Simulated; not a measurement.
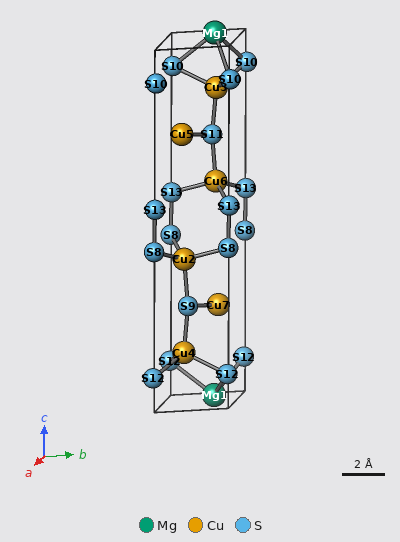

The input geometry (ball-and-stick view of the cell of the calculation, seen slightly off an axis; atoms are numbered from 1 in the order of the input).

# Field-gradient calculation of MgCu₆S₆

MgCu₆S₆ (P1, 13 atoms in the cell), computed with DFT, PBE, dispersion d3bj, plane waves, PAW, no spin polarisation.

The structure derives from a Materials Project entry. Figures and captions count atoms from 1; the log counts them from 0 in places.

### Input
```yaml
crystal:
  lattice:
    - [3.7439892656, 0.0, 0.0]
    - [-1.8712110552, 3.2648108265, 0.0]
    - [-0.1639984475, -0.3120409422, 17.9965732544]
  atoms:
    - { symbol: Mg, position: [0.319024, 0.654269, 0.008272] }
    - { symbol: Cu, position: [0.659374, 0.323235, 0.403037] }
    - { symbol: Cu, position: [0.347543, 0.682776, 0.857863] }
    - { symbol: Cu, position: [0.655642, 0.321221, 0.145586] }
    - { symbol: Cu, position: [0.642307, 0.283624, 0.747142] }
    - { symbol: Cu, position: [0.339964, 0.675789, 0.599512] }
    - { symbol: Cu, position: [0.35852, 0.71864, 0.258866] }
    - { symbol: S, position: [0.995358, 0.992725, 0.442643] }
    - { symbol: S, position: [0.691333, 0.383098, 0.274598] }
    - { symbol: S, position: [0.018759, 0.020944, 0.908832] }
    - { symbol: S, position: [0.309091, 0.618736, 0.727608] }
    - { symbol: S, position: [0.980507, 0.979361, 0.094001] }
    - { symbol: S, position: [0.004006, 0.006297, 0.559817] }
kpoints:
  mp_grid: { grid: [10, 10, 2] }
scf:
  occupations: { method: fermi_dirac, width: 0.05 }
hamiltonian:
  xc: pbe
  pseudopotentials: { kind: paw }
  dispersion: d3bj
output:
  forces: true
  stress: true
  populations: true
  efg:
    quadrupole_moments_barn: { Mg: 0.1994, Cu: -0.22, S: -0.0694 }
    contact_densities: true
```

Hardware: 1 thread of Arm Neoverse V1, 112 GiB of memory available, shared host.

Launch command:
```bash
dft run input.yaml --threads 1 --pin off --max-ram 3072MiB --backend cpu --events-out ev --progress --plain --runs-dir out
```

### The program's output
```
Engine: dft, aarch64-unknown-linux-gnu
Pseudopotentials: kind: paw
Pseudopotential: Mg, paw, valence charge 10, recommended cutoff 420 eV (normal), Mg.paw
Pseudopotential: Cu, paw, valence charge 19, recommended cutoff 420 eV (normal), Cu.paw
Pseudopotential: S, paw, valence charge 6, recommended cutoff 420 eV (normal), S.paw
Functional definition: PBE
  parameter kappa = 0.804
  parameter beta = 0.06672455060314922
  exchange = pbe_x(kappa = kappa, mu = beta*pi^2/3)
  correlation = pbe_c(beta = beta)
Crystal: 13 atoms, lattice volume = 219.980 Å³
Basis set: ecut = 420 eV, 4319 PW (Γ), exchange–correlation on 54×54×250 points (8 copies of the dense FFT grid, shifted against one another)
Bands: 96, of which v1, the nominal top of the filled ones, is band 80 counted from 1 (79 counted from 0)
Symmetry: 1 space group operations
Space group: P1 (ITA 1), of the structure as read, at distance tolerance 6.0e-5 Å
k-points: 104 of 200 (time reversal used)
Non-local potential: Mg, projectors of the file, l = 0: 3, l = 1: 2, l = 2: 1
Non-local potential: Cu, projectors of the file, l = 0: 3, l = 1: 2, l = 2: 3, l = 3: 1
Non-local potential: S, projectors of the file, l = 0: 2, l = 1: 2, l = 2: 2
PAW form: soft (Blöchl's): semilocal exchange-correlation on the pseudo side does not see the compensation charge
PAW one-centre angular grid: Mg, 110 points (default); XC on 64 Gauss nodes
PAW one-centre angular grid: Cu, 590 points (default); XC on 64 Gauss nodes
PAW one-centre angular grid: S, 110 points (default); XC on 64 Gauss nodes
Initial density: superposition of atomic densities (neutral atoms: chi_scale 0, normalization atom), corrected by the library's trained network
Initial wavefunctions: pseudopotential atomic-orbital guess
Functional: x = pbe(κ = 0.804, μ = 0.2195149727645171), c = pbe(β = 0.06672455060314922)
SCF iter   1: F=—  HF=-47096.408522 eV  |F-HF|=—  |Δ(HF+E_count)|=         —  Δρ=5.80e-3  dr2=3.94e-1  ethr=1.77e-3  ⟨swp⟩=5.5  Hψ=37371  notcnv=0  defer=305
preconditioner: auto → LDOS  [metal: Δε(μ)=0.001 eV  Ē_g=8.619 eV  σ=0.050 eV  W_gap=0.01  n_scr=72 (ndim 8)  ℏωp=25.5 eV  f_vac=0.037  D(μ)=4.34/eV (n_scr^D=10)  β→1.0]
SCF iter   2: F=—  HF=-47096.393445 eV  |F-HF|=—  |Δ(HF+E_count)|=   1.51e-2  Δρ=2.36e-3  dr2=2.38e-2  ethr=2.46e-4  ⟨swp⟩=2.0  Hψ=12240  notcnv=0  defer=905
SCF iter   3: F=—  HF=-47096.394067 eV  |F-HF|=—  |Δ(HF+E_count)|=   6.22e-4  Δρ=2.41e-3  dr2=1.11e-2  ethr=1.49e-5  ⟨swp⟩=2.0  Hψ=14724  notcnv=0  defer=905
SCF iter   4: F=—  HF=-47096.391570 eV  |F-HF|=—  |Δ(HF+E_count)|=   2.50e-3  Δρ=4.85e-4  dr2=9.05e-4  ethr=6.91e-6  ⟨swp⟩=2.0  Hψ=13566  notcnv=0  defer=905
SCF iter   5: F=—  HF=-47096.391523 eV  |F-HF|=—  |Δ(HF+E_count)|=   4.75e-5  Δρ=1.70e-4  dr2=6.62e-5  ethr=5.66e-7  ⟨swp⟩=2.0  Hψ=13702  notcnv=0  defer=905
SCF iter   6: F=—  HF=-47096.391511 eV  |F-HF|=—  |Δ(HF+E_count)|=   1.15e-5  Δρ=6.83e-5  dr2=1.07e-5  ethr=4.14e-8  ⟨swp⟩=2.0  Hψ=15078  notcnv=0  defer=903
SCF iter   7: F=—  HF=-47096.391511 eV  |F-HF|=—  |Δ(HF+E_count)|=   2.97e-7  Δρ=2.29e-5  dr2=8.20e-7  ethr=6.70e-9  ⟨swp⟩=2.0  Hψ=13380  notcnv=0  defer=903
SCF iter   8: F=—  HF=-47096.391511 eV  |F-HF|=—  |Δ(HF+E_count)|=   1.92e-7  Δρ=8.20e-6  dr2=2.18e-7  ethr=6.25e-11  ⟨swp⟩=9.8  Hψ=44848  notcnv=0
SCF iter   9: F=-47096.391511 eV  HF=-47096.391511 eV  |F-HF|=3.21e-8  |Δ(HF+E_count)|=   1.54e-8  Δρ=3.88e-6  dr2=3.76e-8  ethr=6.25e-11  ⟨swp⟩=3.3  Hψ=26791  notcnv=0
SCF 1 converged in 9 iterations: F = -47096.391511 eV  dr2 = 3.76e-8
  greatest PAW one-centre occupation: 1.000 electrons in one spin orbital (limit 2), on the Cu atom at site 3 (counted from 0), in its partial waves of l = 0
```

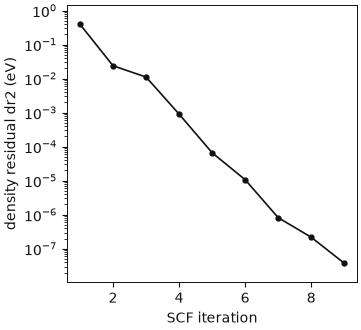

Convergence of the self-consistent field: density residual dr2 against the SCF iteration. The residual falls at every step.

```
SCF converged after 9 iterations
Free energy (F): -47096.391511 eV
Harris-Foulkes:  -47096.391511 eV  (|F-HF|=3.21e-8)
Internal energy: -47096.348080 eV  (E = F + TS)
E sigma→0 (E₀):  -47096.369796 eV
Entropy (-TS):   -0.043432 eV (-3.341 meV/atom)
Fermi energy:    9.111028 eV
--- Per-component energies (eV) ---
  E_band       = -3225.839398
  E_kinetic    = 2518.250539
  E_local      = -35947.305784  (includes V_loc(G=0)·N_el)
  E_nonlocal   = 2632.938533
  E_hartree    = 15815.737073
  E_xc         = -1145.352684
  E_vxc        = -1250.881700  (∫ρ·V_xc dr)
  E_paw        = -13894.326411  (= ΣΔE_a)
  E_vpaw       = -2810.334495  (= ΣTr[D̂ρ^β])
  E_aug_tail   = 0.001573  (compensation charges beyond the density's cutoff)
  E_ewald      = -17071.356016
  E_disp       = -4.934902  (pairwise vdW)
  E_smearing   = -0.043432  (= −TS)
  E_closure    = 0.000000  (closes the sum)
  Σ components = -47096.391511   (vs F -47096.391511, Δ=0.00e0)
--- Forces (eV/Å), atoms counted from 1 ---
  atom   1  Mg    -0.01883787    -0.02064322    -0.00361036
  atom   2  Cu    -0.00945396    -0.01785438     0.00804989
  atom   3  Cu     0.02625245     0.03168497     0.04806331
  atom   4  Cu    -0.01279858    -0.02009381    -0.02632849
  atom   5  Cu     0.00385931     0.01827998    -0.00534214
  atom   6  Cu     0.00907190     0.01206576    -0.00464593
  atom   7  Cu    -0.00539228    -0.01528945     0.00341913
  atom   8  S     -0.00045194     0.00432139    -0.10002717
  atom   9  S     -0.00203833    -0.00365887     0.00662174
  atom  10  S      0.03225909     0.04327841    -0.07388832
  atom  11  S      0.00061188     0.01166658    -0.00248556
  atom  12  S     -0.02264951    -0.03816778     0.04245310
  atom  13  S     -0.00043289    -0.00558938     0.10771799
  max |Σ_I F_I| component: 2.83e-6 eV/Å
--- Stress (GPa, compression-positive) ---
       -3.091586      -0.010716      -0.037700
       -0.010716      -3.074089      -0.050418
       -0.037700      -0.050418      -2.624491
  P = ⅓ Tr σ = -2.9301 GPa (-29.301 kbar)
--- PAW observables at the nuclei: V_zz in 10²¹ V/m², potentials from the cell's mean, atoms counted from 1 ---
  atom   1  Mg V_zz =    -0.824823   η = 0.2754   by run symmetry: allowed   C_q = -3.9769 MHz
            electrostatic potential = -1102.141392 V   contact ρ = 7797.075650 e/Å³
  atom   2  Cu V_zz =    -0.484773   η = 0.8548   by run symmetry: allowed   C_q = +2.5788 MHz
            electrostatic potential = -3755.030401 V   contact ρ = 147553.186230 e/Å³
  atom   3  Cu V_zz =    +0.543042   η = 0.3492   by run symmetry: allowed   C_q = -2.8888 MHz
            electrostatic potential = -3755.269429 V   contact ρ = 147550.254830 e/Å³
  atom   4  Cu V_zz =    -0.198084   η = 0.4943   by run symmetry: allowed   C_q = +1.0537 MHz
            electrostatic potential = -3755.418389 V   contact ρ = 147547.630742 e/Å³
  atom   5  Cu V_zz =    +3.337543   η = 0.0914   by run symmetry: allowed   C_q = -17.7543 MHz
            electrostatic potential = -3755.109239 V   contact ρ = 147558.143321 e/Å³
  atom   6  Cu V_zz =    -0.595418   η = 0.5665   by run symmetry: allowed   C_q = +3.1674 MHz
            electrostatic potential = -3755.030490 V   contact ρ = 147553.300641 e/Å³
  atom   7  Cu V_zz =    +3.580049   η = 0.0839   by run symmetry: allowed   C_q = -19.0443 MHz
            electrostatic potential = -3755.087448 V   contact ρ = 147558.844350 e/Å³
  atom   8  S  V_zz =   +19.362125   η = 0.0018   by run symmetry: allowed   C_q = -32.4913 MHz
            electrostatic potential = -1633.025076 V   contact ρ = 19769.349194 e/Å³
  atom   9  S  V_zz =    +1.036319   η = 0.2073   by run symmetry: allowed   C_q = -1.7390 MHz
            electrostatic potential = -1633.769959 V   contact ρ = 19764.409673 e/Å³
  atom  10  S  V_zz =    -6.119077   η = 0.0539   by run symmetry: allowed   C_q = +10.2683 MHz
            electrostatic potential = -1634.439514 V   contact ρ = 19767.476677 e/Å³
  atom  11  S  V_zz =    +0.853771   η = 0.1778   by run symmetry: allowed   C_q = -1.4327 MHz
            electrostatic potential = -1633.791954 V   contact ρ = 19764.684147 e/Å³
  atom  12  S  V_zz =    -5.175952   η = 0.0353   by run symmetry: allowed   C_q = +8.6857 MHz
            electrostatic potential = -1634.409629 V   contact ρ = 19766.016931 e/Å³
  atom  13  S  V_zz =   +19.360974   η = 0.0021   by run symmetry: allowed   C_q = -32.4894 MHz
            electrostatic potential = -1633.024170 V   contact ρ = 19769.358376 e/Å³
--- Band table (eV; the first three rows and the last of 104) ---
  k-point 0: bands = ["-103.1454", "-103.1446", "-103.1347", "-103.1031", "-102.8664", "-102.6951", "-67.1871", "-60.6070", "-60.5827", "-60.5737", "-60.5512", "-60.5506", "-60.5470", "-60.5441", "-60.5431", "-60.5014", "-60.5003", "-60.3721", "-60.3465", "-60.3007", "-60.2392", "-60.2258", "-60.1164", "-60.0863", "-60.0722", "-33.9509", "-33.9445", "-33.9260", "-6.7241", "-4.9992", "-4.9204", "-4.3815", "-3.8736", "-3.4171", "2.2982", "3.4432", "3.6820", "4.2989", "4.3040", "4.3476", "4.3496", "4.3693", "4.3873", "4.4381", "5.1683", "5.1746", "5.4123", "5.4454", "5.4712", "5.5373", "5.5786", "6.5710", "6.6013", "6.6565", "6.7043", "6.7643", "6.7764", "6.8023", "6.8061", "6.8162", "6.8300", "6.8334", "6.9784", "7.0318", "7.0855", "7.1072", "7.3875", "8.1971", "8.4086", "8.4126", "8.6959", "8.9786", "8.9961", "9.2256", "9.3151", "9.6340", "9.6558", "9.7950", "9.8479", "10.0790", "10.1090", "10.6470", "10.6641", "11.3009", "12.1191", "12.3114", "12.7518", "13.6088", "14.3004", "14.8495", "14.9326", "15.1517", "15.3012", "15.3860", "15.4211", "15.6632"]
  k-point 1: bands = ["-103.1454", "-103.1446", "-103.1347", "-103.1031", "-102.8664", "-102.6951", "-67.1871", "-60.6070", "-60.5827", "-60.5737", "-60.5512", "-60.5506", "-60.5470", "-60.5441", "-60.5431", "-60.5014", "-60.5003", "-60.3721", "-60.3465", "-60.3007", "-60.2392", "-60.2258", "-60.1164", "-60.0863", "-60.0722", "-33.9509", "-33.9445", "-33.9260", "-6.7241", "-5.0124", "-4.9012", "-4.3950", "-3.8608", "-3.4225", "2.3162", "3.2774", "3.9623", "4.2065", "4.3012", "4.3047", "4.3478", "4.3678", "4.3890", "4.4381", "5.1682", "5.1745", "5.4202", "5.4456", "5.4718", "5.5372", "5.5784", "6.5699", "6.6032", "6.6565", "6.7043", "6.7561", "6.7738", "6.7994", "6.8059", "6.8202", "6.8286", "6.8324", "6.9784", "7.0318", "7.0855", "7.1075", "7.4890", "7.9149", "8.4107", "8.4129", "8.9202", "8.9774", "9.1091", "9.2436", "9.3260", "9.5993", "9.6329", "9.8196", "9.8684", "10.0739", "10.1034", "10.1163", "11.1734", "11.2913", "11.8163", "12.5631", "12.6795", "13.5193", "14.7322", "14.7808", "14.9176", "14.9504", "15.2796", "15.3290", "15.3337", "15.6129"]
  k-point 2: bands = ["-103.1454", "-103.1446", "-103.1347", "-103.1031", "-102.8664", "-102.6951", "-67.1871", "-60.6071", "-60.5828", "-60.5737", "-60.5512", "-60.5506", "-60.5470", "-60.5441", "-60.5431", "-60.5014", "-60.5003", "-60.3721", "-60.3465", "-60.3007", "-60.2393", "-60.2258", "-60.1164", "-60.0864", "-60.0722", "-33.9510", "-33.9448", "-33.9260", "-6.6785", "-4.9347", "-4.8576", "-4.3205", "-3.8145", "-3.3660", "2.3523", "3.4839", "3.6853", "4.1517", "4.2079", "4.3033", "4.3273", "4.3855", "4.4004", "4.4730", "5.1098", "5.2094", "5.2606", "5.4011", "5.4663", "5.5113", "5.5896", "6.5054", "6.5612", "6.6282", "6.6818", "6.7058", "6.7819", "6.7977", "6.8124", "6.8304", "6.8389", "6.8991", "7.0029", "7.0788", "7.0975", "7.1347", "7.3310", "8.0983", "8.2820", "8.3181", "8.4497", "8.6554", "8.8586", "8.8806", "9.1667", "9.1961", "9.3029", "9.4862", "9.6655", "9.6806", "9.9668", "10.7952", "11.1720", "11.8061", "12.4926", "12.7914", "13.2219", "13.9354", "14.1939", "14.4705", "14.7001", "15.0202", "15.2050", "15.2479", "15.5430", "15.6391"]
  k-point 103: bands = ["-103.1454", "-103.1446", "-103.1347", "-103.1031", "-102.8664", "-102.6951", "-67.1870", "-60.6073", "-60.5832", "-60.5740", "-60.5514", "-60.5509", "-60.5475", "-60.5444", "-60.5435", "-60.5013", "-60.5003", "-60.3720", "-60.3464", "-60.3008", "-60.2394", "-60.2261", "-60.1164", "-60.0866", "-60.0726", "-33.9527", "-33.9469", "-33.9256", "-6.1898", "-4.2246", "-4.1681", "-3.6125", "-3.1519", "-2.8097", "2.4643", "2.7471", "3.0709", "3.1186", "3.4467", "3.5951", "4.1122", "4.3565", "4.4687", "4.7739", "4.8576", "4.9063", "5.0507", "5.4012", "5.6042", "5.6249", "6.0721", "6.4208", "6.5214", "6.5410", "6.5478", "6.5790", "6.6033", "6.6692", "6.7174", "6.7444", "6.7611", "6.8005", "6.8262", "6.8521", "6.9820", "7.0666", "7.0885", "7.1466", "7.1812", "7.3088", "7.4162", "7.5480", "7.5818", "7.6619", "7.8231", "8.0911", "8.1671", "8.2173", "8.4449", "8.6813", "8.7626", "10.9924", "11.2022", "11.5738", "12.4536", "12.6745", "12.9301", "13.0595", "13.5875", "13.6647", "14.2599", "15.1382", "15.3469", "15.4308", "15.9683", "16.3150"]
--- Löwdin populations: 13 sites ---
  site symbol       q [e]
     0     Mg      8.5937
     1     Cu     18.3426
     2     Cu     18.3895
     3     Cu     18.4107
     4     Cu     18.3642
     5     Cu     18.3392
     6     Cu     18.3691
     7      S      6.2917
     8      S      6.6831
     9      S      6.9272
    10      S      6.6831
    11      S      7.0048
    12      S      6.2907
  spilling = 0.008189 (of n_electrons = 160.000000)
```

### File populations.tsv
```
# site	symbol	l	j	q
# orbitals = lowdin
# n_electrons = 160.000000
# spilling = 0.008189
0	Mg	0_2S	-	1.998265
0	Mg	0_3S	-	0.595512
0	Mg	1_2P	-	5.999927
1	Cu	0_3S	-	1.997420
1	Cu	0_4S	-	0.625923
1	Cu	1_3P	-	5.998866
1	Cu	2_3D	-	9.720375
2	Cu	0_3S	-	1.997329
2	Cu	0_4S	-	0.652462
2	Cu	1_3P	-	5.999088
2	Cu	2_3D	-	9.740653
3	Cu	0_3S	-	1.997532
3	Cu	0_4S	-	0.632843
3	Cu	1_3P	-	5.999135
3	Cu	2_3D	-	9.781212
4	Cu	0_3S	-	1.996844
4	Cu	0_4S	-	0.668340
4	Cu	1_3P	-	5.998702
4	Cu	2_3D	-	9.700297
5	Cu	0_3S	-	1.997423
5	Cu	0_4S	-	0.624874
5	Cu	1_3P	-	5.998863
5	Cu	2_3D	-	9.718031
6	Cu	0_3S	-	1.996757
6	Cu	0_4S	-	0.670992
6	Cu	1_3P	-	5.998698
6	Cu	2_3D	-	9.702652
7	S	0_3S	-	1.781031
7	S	1_3P	-	4.510654
8	S	0_3S	-	1.754563
8	S	1_3P	-	4.928548
9	S	0_3S	-	1.847966
9	S	1_3P	-	5.079267
10	S	0_3S	-	1.760425
10	S	1_3P	-	4.922660
11	S	0_3S	-	1.832974
11	S	1_3P	-	5.171868
12	S	0_3S	-	1.781204
12	S	1_3P	-	4.509516
```

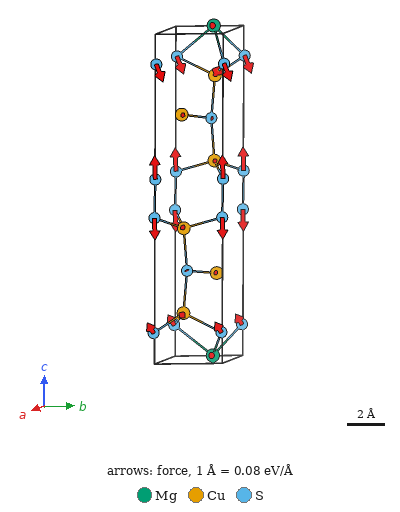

Forces on the atoms as red arrows (ball-and-stick view of the cell of the calculation, seen slightly off an axis). The largest act on S13 (0.11 eV/Å); S8 (0.10 eV/Å); S10 (0.09 eV/Å); Cu3 (0.06 eV/Å), among others. Atoms are counted from 1 in the order of the input and aren't labelled in the picture. The geometry is not a stationary point of this energy.

### Summary

| quantity | value |
| --- | --- |
| outcome | converged |
| space group (tolerance 0.01 Å) | P1 (1) |
| electrons treated | 160 |
| free energy | −47096.3915 eV |
| Fermi energy | 9.111 eV |
| pressure | −2.93 GPa |
| field gradient V_zz (10²¹ V/m²) | Mg −0.82, Cu −0.48, Cu 0.54, Cu −0.20, Cu 3.34, Cu −0.60, Cu 3.58, S 19.36 (the first 8 of 13 sites) |
| largest force (length of the vector) | 0.108 eV/Å |
| wall time | 6.7 min |
| peak memory | 1.5 GiB |

Settings chosen away from the usual ones: hamiltonian.dispersion = "d3bj".
